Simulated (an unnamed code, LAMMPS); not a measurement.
# Settings and their price: glassy 45P2O5-55ZnO (mol %) (85 atoms)

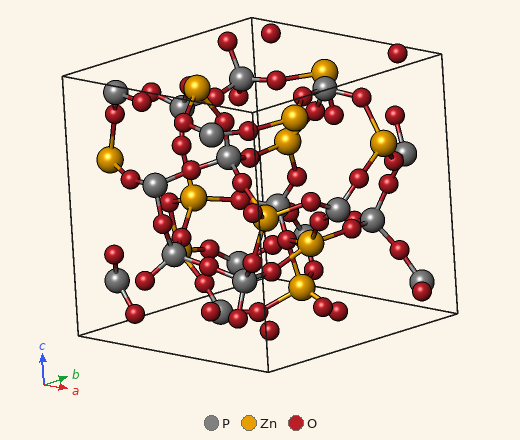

The cell (phosphorus grey, zinc orange, oxygen red). Bonds to atoms that aren't drawn are left out.

Density of this cell: 3.07 g/cm³. The cell holds 85 atoms: 18 P, 11 Zn and 56 O. Cell: a = 10.556 Å, b = 10.556 Å, c = 10.556 Å, α = 90.0°, β = 90.0°, γ = 90.0°. 85 atoms (18 P, 11 Zn, 56 O) placed at random at 3.06 g/cm³, melted at 4000 K for 10 ps at fixed volume with the Morse and Coulomb pair potential with partial charges (Pedone, Malavasi, Menziani, Cormack and Segre, J. Phys. Chem. B 110, 11780 (2006)). Quenched from 4000 K to 300 K at 500 K/ps and fixed volume, held 10 ps at zero pressure, then minimised at fixed cell.

Geometry: as built.

Reference run: Kohn-Sham DFT, PBE, PAW (set soft_2), plane waves (unnamed code), cutoff 420 eV, Γ point, fermi-dirac smearing of 0.025 eV.

```
r.m.s. force component                           : 1.203 eV/Å
pressure                                         : 2.166 GPa
gap (highest filled to lowest empty level) : 1.625 eV
SCF cycles                                       : 11
time                                             : 21 s on 4 threads of Arm Neoverse V2, shared host
```

**Question.** The same geometry is run again with each of these changes. How far do the results move, and how long does each run take?
- functional HSE06
- functional r2SCAN (500 eV)
- functional LDA
- functional PBE0
- functional PBEsol
- functional B3LYP
- basis.precision = "f64", basis.xc_grid = 4 and scf.eigensolver.kind = "davidson"

Differences are against the plane-wave reference (Kohn-Sham DFT, PBE, PAW (set soft_2), plane waves), whose r.m.s. force component is 1.20 eV/Å. Energies are set beside the reference only for runs with its functional, potentials and electron count. Times are for 4 threads of Arm Neoverse V2, shared host. The reference's time includes grids, which some other runs skip.

```csv
run,"Δ force, r.m.s. (meV/Å)",share of r.m.s. force (%),Δ energy (meV/atom),Δ pressure (GPa),Δ gap (eV),cycles,time,host memory (GiB)
reference,-,-,-,-,-,11,21 s,1.5
functional HSE06,331,27.6,-,-5.24,1.82,20,4.8 min,3.7
functional r2SCAN (500 eV),215,17.9,-,-5.37,0.650,11,43 s,3.2
functional LDA,194,16.1,-,-7.87,-0.0193,12,19 s,1.4
functional PBE0,332,27.6,-,-5.36,2.61,20,4.8 min,3.7
functional PBEsol,69.5,5.78,-,-3.40,-0.0089,11,18 s,1.5
functional B3LYP,298,24.8,-,-3.37,2.12,18,4.2 min,3.7
"basis.precision = "f64", basis.xc_grid = 4 and scf.eigensolver.kind = "davidson"",0.008,7.0e-4,-0.0063,0,0,11,45 s,2.5
```

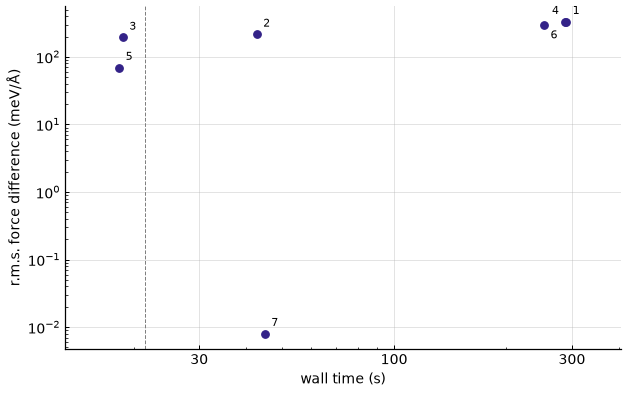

Force difference from the reference against wall time; the dashed line marks the reference's time. Points: 1 functional HSE06; 2 functional r2SCAN (500 eV); 3 functional LDA; 4 functional PBE0; 5 functional PBEsol; 6 functional B3LYP; 7 basis.precision = "f64", basis.xc_grid = 4 and scf.eigensolver.kind = "davidson".

Among the changes of functional, dispersion, potentials or spin set against this reference, functional PBE0 moves the forces most, by 332 meV/Å r.m.s. (28 %). The setting basis.precision = "f64", basis.xc_grid = 4 and scf.eigensolver.kind = "davidson" changes forces by 0.008 meV/Å r.m.s. The gap changes by +1.82 eV with HSE06. 

[Logs are printed without paths, hosts, clocks, repeated set-up lines and the standing remarks that a program may print on its own settings, such as how far it seeks lower states.]

[Hosts, paths, dates, database ids (printed as entryN), source tags and the programs' standing remarks are cut or masked in the printed files.]
